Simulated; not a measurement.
**Molecular dynamics of C₄H₂F₂Hf**

The run: molecular dynamics of C₄H₂F₂Hf. Method and program: RKS BLYP/def2-SVP.

The geometry comes from this level: PBE0-D4/def2-TZVP. Figures and captions count atoms from 1; the log counts them from 0 in places.

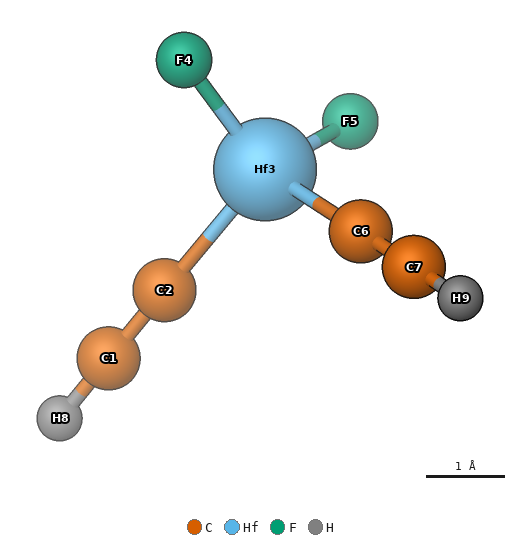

**Figure 1.** The structure as given in the input (ball-and-stick view, seen at a tilt; atoms are numbered from 1 in the order of the input). Sticks mark near contacts.

The input
```yaml
crystal:
  periodic: [false, false, false]
  atoms:
    - {symbol: C, position_ang: [-0.265054, -2.688897, -1.060407]}
    - {symbol: C, position_ang: [-0.497384, -1.637613, -0.498395]}
    - {symbol: Hf, position_ang: [-0.893013, 0.249709, 0.500258]}
    - {symbol: F, position_ang: [-1.234426, -0.069797, 2.332511]}
    - {symbol: F, position_ang: [-2.388282, 1.082853, -0.303382]}
    - {symbol: C, position_ang: [0.841879, 1.541256, 0.305634]}
    - {symbol: C, position_ang: [1.818034, 2.254630, 0.190508]}
    - {symbol: H, position_ang: [-0.058768, -3.612173, -1.554868]}
    - {symbol: H, position_ang: [2.677024, 2.880043, 0.088140]}
basis:
  gaussian: {orbitals: def2-SVP}
hamiltonian: {xc: {name: BLYP}}
md: {timestep: 0.5 fs, n_steps: 20, ensemble: nvt_nose_hoover, temperature: 1500, initial_velocities: maxwell_boltzmann, seed: 868}
```

Hardware: 8 threads of Arm Neoverse V2, 23 GiB of memory available, shared host.

Launched with:
```bash
dft run in.yaml --threads 8 --pin off --events-out ev --progress --plain --max-ram 18278MiB
```

Output
```
Functional definition: BLYP
  name "BLYP"
  cite "Becke, Phys. Rev. A 38, 3098 (1988) doi:10.1103/PhysRevA.38.3098"
  cite "Lee, Yang & Parr, Phys. Rev. B 37, 785 (1988) doi:10.1103/PhysRevB.37.785"
  parameter beta = 0.0042
  parameter a = 0.04918
  parameter b = 0.132
  parameter c = 0.2533
  parameter d = 0.349
  exchange = b88_x(beta = beta)
  correlation = lyp_c(a = a, b = b, c = c, d = d)
1358 factors; their error is unknown
mean field evaluation 1: about -10896.2211 eV, gradient 8.2e1 eV
mean field evaluation 2: about -10764.2845 eV, gradient 2.5e2 eV
mean field evaluation 4: about -10906.0075 eV, gradient 5.1e1 eV
mean field evaluation 8: about -10912.9010 eV, gradient 6.8e-2 eV
mean field evaluation 16: about -10912.8114 eV, gradient 4.9e-4 eV
mean field -10912.81137030 eV, -401.0384208892 hartree, gradient 3.1e-5 eV, S^2 0.000000; 0 other end points of the search recorded, 0 dependent functions left out
the calculation of the forces begins
reference -10912.81180923 eV, -401.0384370196 hartree; 28, 28 occupied and 98, 98 virtual orbitals, 1358 factors
md step     0: t =     0.00 fs  T =  1500.0 K  F+E_penalty+E_count = -10912.81137030 eV  E_kin = 1.357230 eV  conserved = -10911.45414031 eV  (30 SCF iters)
these checks for a lower state are left out or cut short: starts, cluster_reference, orbital_swaps, neighbouring_geometries, increment
1358 factors; their error is unknown
mean field -10912.82345065 eV, -401.0388648341 hartree, gradient 1.5e-5 eV, S^2 0.000000; 0 other end points of the search recorded, 0 dependent functions left out
[... from here on the field's lines of each further geometry are left out, up to the last ...]
md step     1: t =     0.50 fs  T =  1513.4 K  F+E_penalty+E_count = -10912.82345065 eV  E_kin = 1.369361 eV  conserved = -10911.45408934 eV  (34 SCF iters)
md step     2: t =     1.00 fs  T =  1492.9 K  F+E_penalty+E_count = -10912.80446314 eV  E_kin = 1.350793 eV  conserved = -10911.45366936 eV  (35 SCF iters)
md step     3: t =     1.50 fs  T =  1444.7 K  F+E_penalty+E_count = -10912.76032364 eV  E_kin = 1.307232 eV  conserved = -10911.45309093 eV  (34 SCF iters)
md step     4: t =     2.00 fs  T =  1378.2 K  F+E_penalty+E_count = -10912.69959130 eV  E_kin = 1.247039 eV  conserved = -10911.45255438 eV  (34 SCF iters)
md step     5: t =     2.50 fs  T =  1302.2 K  F+E_penalty+E_count = -10912.63043335 eV  E_kin = 1.178280 eV  conserved = -10911.45216204 eV  (34 SCF iters)
md step     6: t =     3.00 fs  T =  1223.6 K  F+E_penalty+E_count = -10912.55899918 eV  E_kin = 1.107117 eV  conserved = -10911.45190520 eV  (35 SCF iters)
md step     7: t =     3.50 fs  T =  1146.9 K  F+E_penalty+E_count = -10912.48943006 eV  E_kin = 1.037757 eV  conserved = -10911.45171946 eV  (35 SCF iters)
md step     8: t =     4.00 fs  T =  1075.6 K  F+E_penalty+E_count = -10912.42474010 eV  E_kin = 0.973268 eV  conserved = -10911.45155223 eV  (35 SCF iters)
md step     9: t =     4.50 fs  T =  1012.7 K  F+E_penalty+E_count = -10912.36758956 eV  E_kin = 0.916322 eV  conserved = -10911.45139255 eV  (35 SCF iters)
md step    10: t =     5.00 fs  T =   960.8 K  F+E_penalty+E_count = -10912.32046667 eV  E_kin = 0.869386 eV  conserved = -10911.45126283 eV  (35 SCF iters)
md step    11: t =     5.50 fs  T =   922.2 K  F+E_penalty+E_count = -10912.28538388 eV  E_kin = 0.834445 eV  conserved = -10911.45119110 eV  (35 SCF iters)
md step    12: t =     6.00 fs  T =   898.1 K  F+E_penalty+E_count = -10912.26348087 eV  E_kin = 0.812627 eV  conserved = -10911.45118847 eV  (35 SCF iters)
md step    13: t =     6.50 fs  T =   888.6 K  F+E_penalty+E_count = -10912.25485088 eV  E_kin = 0.804036 eV  conserved = -10911.45124788 eV  (35 SCF iters)
md step    14: t =     7.00 fs  T =   892.8 K  F+E_penalty+E_count = -10912.25863210 eV  E_kin = 0.807822 eV  conserved = -10911.45135695 eV  (36 SCF iters)
md step    15: t =     7.50 fs  T =   908.8 K  F+E_penalty+E_count = -10912.27315563 eV  E_kin = 0.822311 eV  conserved = -10911.45152313 eV  (36 SCF iters)
md step    16: t =     8.00 fs  T =   933.7 K  F+E_penalty+E_count = -10912.29581613 eV  E_kin = 0.844862 eV  conserved = -10911.45178387 eV  (36 SCF iters)
md step    17: t =     8.50 fs  T =   963.0 K  F+E_penalty+E_count = -10912.32252941 eV  E_kin = 0.871346 eV  conserved = -10911.45218522 eV  (55 SCF iters)
md step    18: t =     9.00 fs  T =   989.8 K  F+E_penalty+E_count = -10912.34711741 eV  E_kin = 0.895583 eV  conserved = -10911.45272960 eV  (36 SCF iters)
md step    19: t =     9.50 fs  T =  1005.2 K  F+E_penalty+E_count = -10912.36140756 eV  E_kin = 0.909495 eV  conserved = -10911.45332066 eV  (36 SCF iters)
the calculation of the forces begins
reference -10912.35721913 eV, -401.0217311416 hartree; 28, 28 occupied and 98, 98 virtual orbitals, 1358 factors
1358 factors; their error is unknown
mean field evaluation 192: about -10896.7785 eV, gradient 8.0e1 eV
mean field -10912.35677467 eV, -401.0217148082 hartree, gradient 1.4e-5 eV, S^2 0.000000; 1 other end points of the search recorded, 0 dependent functions left out
the calculation of the forces begins
reference -10912.35721913 eV, -401.0217311416 hartree; 28, 28 occupied and 98, 98 virtual orbitals, 1358 factors
md step    20: t =    10.00 fs  T =   999.8 K  F+E_penalty+E_count = -10912.35677467 eV  E_kin = 0.904641 eV  conserved = -10911.45377052 eV  (55 SCF iters)
```

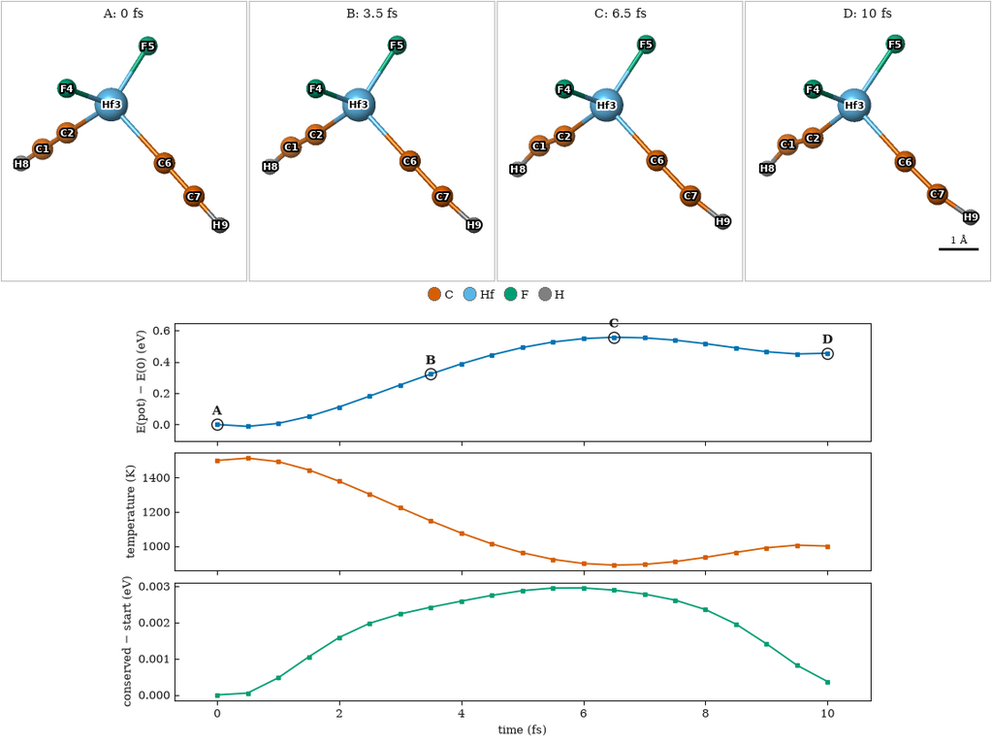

**Figure 2.** Frames of the molecular dynamics (ball-and-stick, seen at a tilt) above the curves, on which the letters mark them. The trajectory kept here has 21 frames over 10 fs. The temperature starts at 1500 K, ranges from 889 to 1513 K and averages 942 K over the second half. The potential energy ends 0.455 eV above its first value. The conserved quantity stays within 0.003 eV. After an unweighted best fit of the last frame on the first, the root-mean-square displacement is 0.14 Å.

```
Total energy: -10912.35721913 eV, -401.0217311416 hartree
Atom 0 at    -0.384105    -2.641453    -1.075027 Å, force     1.135612     1.633793     1.241867 eV/Å
Atom 1 at    -0.351281    -1.556866    -0.424813 Å, force    -0.159538    -3.292146    -1.918702 eV/Å
Atom 2 at    -0.885786     0.224527     0.493725 Å, force    -2.289977     2.682719    -0.481467 eV/Å
Atom 3 at    -1.208570     0.000285     2.329300 Å, force    -0.219104    -0.374617     1.198501 eV/Å
Atom 4 at    -2.435495     1.183581    -0.332966 Å, force     1.164779    -0.841810     0.496482 eV/Å
Atom 5 at     0.801939     1.513061     0.420816 Å, force     0.390779    -0.014580     0.096840 eV/Å
Atom 6 at     1.763588     2.244603     0.182488 Å, force    -0.386841     0.069280    -0.238770 eV/Å
Atom 7 at     0.088352    -3.524839    -1.485895 Å, force    -0.476315    -0.380305    -0.342526 eV/Å
Atom 8 at     2.455044     2.960200    -0.185395 Å, force     0.840605     0.517666    -0.052226 eV/Å
Dipole moment:     0.412713    -0.243410    -0.275833 e Å
```

Trajectory as extended XYZ (Å, eV, eV/Å), 11 of the 21 frames kept, from step=0 to step=20
```
9
Properties=species:S:1:pos:R:3:forces:R:3 step=0 time_fs=0.0 energy=-10912.81137 temperature=1500.0
C    -0.2651   -2.6889   -1.0604    0.3263  -1.5243  -0.8100
C    -0.4974   -1.6376   -0.4984   -0.3700   1.7146   0.9126
Hf   -0.8930    0.2497    0.5003    0.4586  -0.1282  -0.2569
F    -1.2344   -0.0698    2.3325   -0.1379  -0.1570   0.8503
F    -2.3883    1.0829   -0.3034   -0.6814   0.3861  -0.3914
C     0.8419    1.5413    0.3056   -1.5849  -1.1679   0.1827
C     1.8180    2.2546    0.1905    1.4067   1.0396  -0.1609
H    -0.0588   -3.6122   -1.5549    0.1142  -0.5016  -0.2696
H     2.6770    2.8800    0.0881    0.4684   0.3386  -0.0568
9
Properties=species:S:1:pos:R:3:forces:R:3 step=2 time_fs=1.0 energy=-10912.80446 temperature=1492.9
C    -0.2795   -2.6820   -1.0612    0.2915  -0.9253  -0.4669
C    -0.4820   -1.6293   -0.4908   -0.3826   1.5710   0.8325
Hf   -0.8920    0.2470    0.4997   -0.0645   0.0261  -0.3880
F    -1.2314   -0.0622    2.3294   -0.1629  -0.1982   0.9960
F    -2.3932    1.0932   -0.3063   -0.4476   0.2476  -0.2766
C     0.8237    1.5284    0.3192    0.8025   0.5387  -0.0875
C     1.8201    2.2582    0.1892    0.1879   0.2328  -0.0983
H    -0.0336   -3.5869   -1.5356    0.1974  -1.1290  -0.6195
H     2.6864    2.9190    0.0479   -0.4218  -0.3638   0.1085
9
Properties=species:S:1:pos:R:3:forces:R:3 step=4 time_fs=2.0 energy=-10912.69959 temperature=1378.2
C    -0.2938   -2.6758   -1.0624    0.3001  -0.5451  -0.2418
C    -0.4668   -1.6198   -0.4825   -0.3423   1.1570   0.6052
Hf   -0.8910    0.2444    0.4992   -0.6038   0.1891  -0.4914
F    -1.2284   -0.0546    2.3267   -0.1853  -0.2361   1.1283
F    -2.3984    1.1036   -0.3094   -0.2216   0.1109  -0.1666
C     0.8062    1.5159    0.3328    2.8521   2.0151  -0.3645
C     1.8224    2.2620    0.1879   -0.9483  -0.4970  -0.0385
H    -0.0066   -3.5721   -1.5222    0.1931  -1.2911  -0.7166
H     2.6919    2.9547    0.0088   -1.0441  -0.9027   0.2859
9
Properties=species:S:1:pos:R:3:forces:R:3 step=6 time_fs=3.0 energy=-10912.55900 temperature=1223.6
C    -0.3078   -2.6701   -1.0639    0.4612  -0.5510  -0.2073
C    -0.4520   -1.6093   -0.4737   -0.2714   0.5523   0.2724
Hf   -0.8900    0.2417    0.4986   -1.1247   0.3779  -0.5662
F    -1.2255   -0.0472    2.3247   -0.2044  -0.2702   1.2414
F    -2.4037    1.1141   -0.3125   -0.0056  -0.0232  -0.0622
C     0.7909    1.5051    0.3460    4.4287   3.1574  -0.6115
C     1.8238    2.2654    0.1865   -1.9642  -1.1480   0.0334
H     0.0222   -3.5693   -1.5154    0.0134  -0.8959  -0.5272
H     2.6877    2.9818   -0.0277   -1.3330  -1.1995   0.4272
9
Properties=species:S:1:pos:R:3:forces:R:3 step=8 time_fs=4.0 energy=-10912.42474 temperature=1075.6
C    -0.3214   -2.6649   -1.0655    0.7536  -0.7433  -0.2513
C    -0.4373   -1.5984   -0.4648   -0.1882  -0.1776  -0.1314
Hf   -0.8890    0.2391    0.4980   -1.5913   0.6085  -0.6134
F    -1.2228   -0.0399    2.3232   -0.2199  -0.2999   1.3300
F    -2.4090    1.1245   -0.3157    0.1992  -0.1540   0.0362
C     0.7792    1.4968    0.3588    5.4980   3.9344  -0.8062
C     1.8237    2.2679    0.1851   -2.8330  -1.7198   0.1271
H     0.0510   -3.5750   -1.5135   -0.3046  -0.2008  -0.1937
H     2.6708    2.9976   -0.0601   -1.3137  -1.2477   0.5027
9
Properties=species:S:1:pos:R:3:forces:R:3 step=10 time_fs=5.0 energy=-10912.32047 temperature=960.8
C    -0.3344   -2.6603   -1.0672    1.0711  -0.8266  -0.2251
C    -0.4229   -1.5877   -0.4559   -0.1105  -0.9731  -0.5752
Hf   -0.8882    0.2365    0.4974   -1.9726   0.8907  -0.6348
F    -1.2201   -0.0328    2.3225   -0.2311  -0.3248   1.3896
F    -2.4142    1.1349   -0.3189    0.3921  -0.2812   0.1285
C     0.7719    1.4916    0.3709    6.0625   4.3424  -0.9353
C     1.8214    2.2690    0.1839   -3.5501  -2.2227   0.2517
H     0.0768   -3.5825   -1.5136   -0.6397   0.4495   0.1097
H     2.6416    3.0016   -0.0878   -1.0216  -1.0542   0.4908
9
Properties=species:S:1:pos:R:3:forces:R:3 step=12 time_fs=6.0 energy=-10912.26348 temperature=898.1
C    -0.3466   -2.6563   -1.0692    1.3224  -0.6560  -0.0649
C    -0.4085   -1.5777   -0.4475   -0.0545  -1.7637  -1.0210
Hf   -0.8875    0.2339    0.4967   -2.2465   1.2246  -0.6333
F    -1.2175   -0.0258    2.3224   -0.2378  -0.3447   1.4169
F    -2.4192    1.1452   -0.3220    0.5727  -0.4044   0.2147
C     0.7694    1.4899    0.3823    6.1194   4.3741  -0.9862
C     1.8162    2.2683    0.1828   -4.0874  -2.6454   0.4083
H     0.0966   -3.5860   -1.5126   -0.8885   0.8525   0.2882
H     2.6027    2.9957   -0.1108   -0.4998  -0.6369   0.3773
9
Properties=species:S:1:pos:R:3:forces:R:3 step=14 time_fs=7.0 energy=-10912.25863 temperature=892.8
C    -0.3577   -2.6528   -1.0712    1.4625  -0.2387   0.2145
C    -0.3941   -1.5692   -0.4399   -0.0314  -2.4675  -1.4233
Hf   -0.8869    0.2314    0.4960   -2.4034   1.5980  -0.6130
F    -1.2151   -0.0190    2.3231   -0.2397  -0.3595   1.4104
F    -2.4239    1.1552   -0.3250    0.7408  -0.5232   0.2950
C     0.7718    1.4916    0.3929    5.6378   4.0021  -0.9405
C     1.8077    2.2655    0.1821   -4.3174  -2.8871   0.5626
H     0.1080   -3.5814   -1.5090   -0.9998   0.9484   0.3183
H     2.5591    2.9837   -0.1302    0.1506  -0.0725   0.1760
9
Properties=species:S:1:pos:R:3:forces:R:3 step=16 time_fs=8.0 energy=-10912.29582 temperature=933.7
C    -0.3677   -2.6495   -1.0730    1.4731   0.3546   0.5670
C    -0.3798   -1.5626   -0.4334   -0.0451  -3.0029  -1.7349
Hf   -0.8864    0.2290    0.4953   -2.4484   1.9876  -0.5783
F    -1.2128   -0.0124    2.3245   -0.2371  -0.3693   1.3704
F    -2.4283    1.1650   -0.3279    0.8960  -0.6366   0.3689
C     0.7787    1.4966    0.4027    4.5554   3.1754  -0.7691
C     1.7958    2.2604    0.1818   -3.9620  -2.6992   0.6078
H     0.1099   -3.5680   -1.5025   -0.9564   0.7408   0.2061
H     2.5169    2.9710   -0.1480    0.7244   0.4496  -0.0378
9
Properties=species:S:1:pos:R:3:forces:R:3 step=18 time_fs=9.0 energy=-10912.34712 temperature=989.8
C    -0.3764   -2.6459   -1.0744    1.3524   1.0291   0.9363
C    -0.3655   -1.5584   -0.4284   -0.0917  -3.2977  -1.9126
Hf   -0.8860    0.2267    0.4945   -2.4003   2.3611  -0.5333
F    -1.2106   -0.0060    2.3266   -0.2300  -0.3742   1.2985
F    -2.4321    1.1745   -0.3305    1.0375  -0.7433   0.4363
C     0.7892    1.5041    0.4119    2.8036   1.8371  -0.4338
C     1.7807    2.2532    0.1820   -2.6873  -1.7580   0.3771
H     0.1028   -3.5476   -1.4940   -0.7652   0.2648  -0.0296
H     2.4814    2.9625   -0.1661    0.9811   0.6811  -0.1390
9
Properties=species:S:1:pos:R:3:forces:R:3 step=20 time_fs=10.0 energy=-10912.35678 temperature=999.8
C    -0.3841   -2.6415   -1.0750    1.1356   1.6338   1.2419
C    -0.3513   -1.5569   -0.4248   -0.1595  -3.2921  -1.9187
Hf   -0.8858    0.2245    0.4937   -2.2900   2.6827  -0.4815
F    -1.2086    0.0003    2.3293   -0.2191  -0.3746   1.1985
F    -2.4355    1.1836   -0.3330    1.1648  -0.8418   0.4965
C     0.8019    1.5131    0.4208    0.3908  -0.0146   0.0968
C     1.7636    2.2446    0.1825   -0.3868   0.0693  -0.2388
H     0.0884   -3.5248   -1.4859   -0.4763  -0.3803  -0.3425
H     2.4550    2.9602   -0.1854    0.8406   0.5177  -0.0522
```

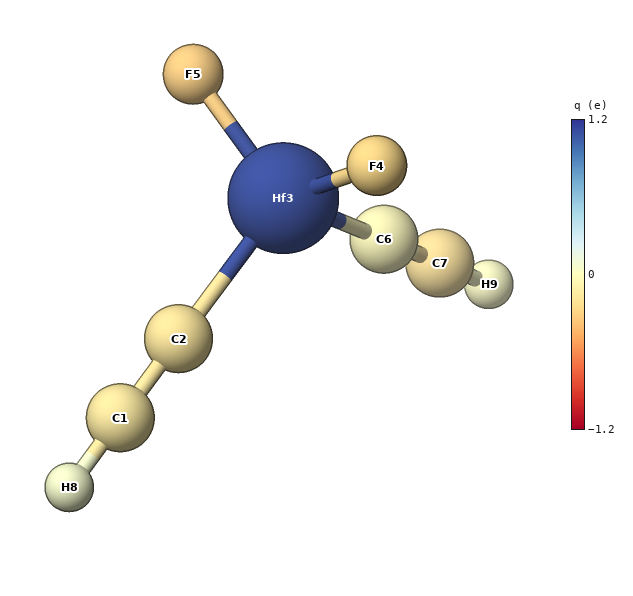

**Figure 3.** Mulliken charges, as the colour of each atom (ball-and-stick view, seen at a tilt; atoms are numbered from 1 in the order of the input). By element: C −0.23 to −0.04, Hf +1.11, F −0.31 to −0.26 and H 0.00 to +0.06 e.

Results in brief

| quantity | value |
| --- | --- |
| outcome | finished |
| mean temperature over the second half | 942 K |
| trajectory | 20 steps, 10 fs |
| ensemble | nvt_nose_hoover |
| temperature in the input | 1500 K |
| time step | 0.5 fs |
| potential energy (last step) | −10912.3572 eV |
| SCF solution under orbital rotations (last step) | stable |
| largest force (length of the vector) (last step) | 3.814 eV/Å |
| dipole moment (last step) | 2.66 D |
| wall time | 19 s (CPU time 2.2 min) |
| peak memory | 0.2 GiB |

Notes

So short a trajectory is not equilibrated. The mean temperature stays far from the 1500 K of the thermostat over the second half: the run isn't equilibrated.
